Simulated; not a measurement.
# How volume shifts the phonons of Pb

Pb (space group P6₃/mmc, No. 194), with a = 3.473 Å and c = 5.725 Å. Phonons computed with PBEsol in the unnamed code at this volume V and at 0.97 and 1.03 V.

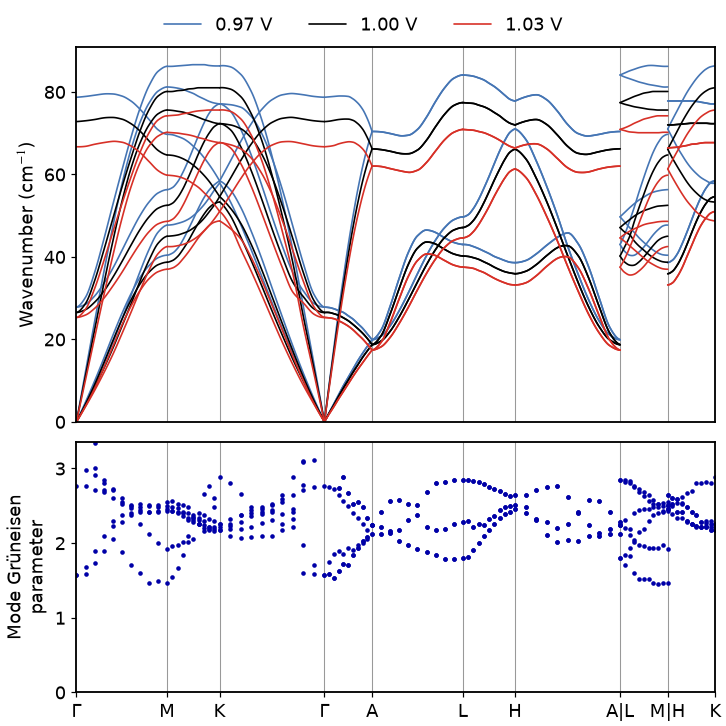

From 97 to 103 % of the volume the highest frequency goes from 86.6 cm⁻¹ to 75.6 cm⁻¹. Every branch softens as the crystal expands. The lower panel gives the mode Grüneisen parameters, −d ln ω / d ln V, one dot for each branch and wavevector. Their median on this path is 2.33.

This is not the usual form of Pb, which has the space group Fm3̄m.

Measured cost of this study's runs, whether or not they are used above (unnamed code, PBEsol, Pb, 2 atoms, cutoff 420 eV), all on 4 threads of Arm Neoverse V1, shared host:

| run | k-mesh | q-mesh | runs | wall time |
| --- | --- | --- | --- | --- |
| SCF | 6×6×4 | – | 1 | 0.57 s |
| cell relaxation | 15×15×8 | – | 4 | 5.6 to 9.7 s each |
| DFPT phonons | 15×15×8 | – | 1 | 26 s |
| DFPT phonons | 15×15×8 | 3×3×2 | 3 | 2.5 to 2.8 min each |
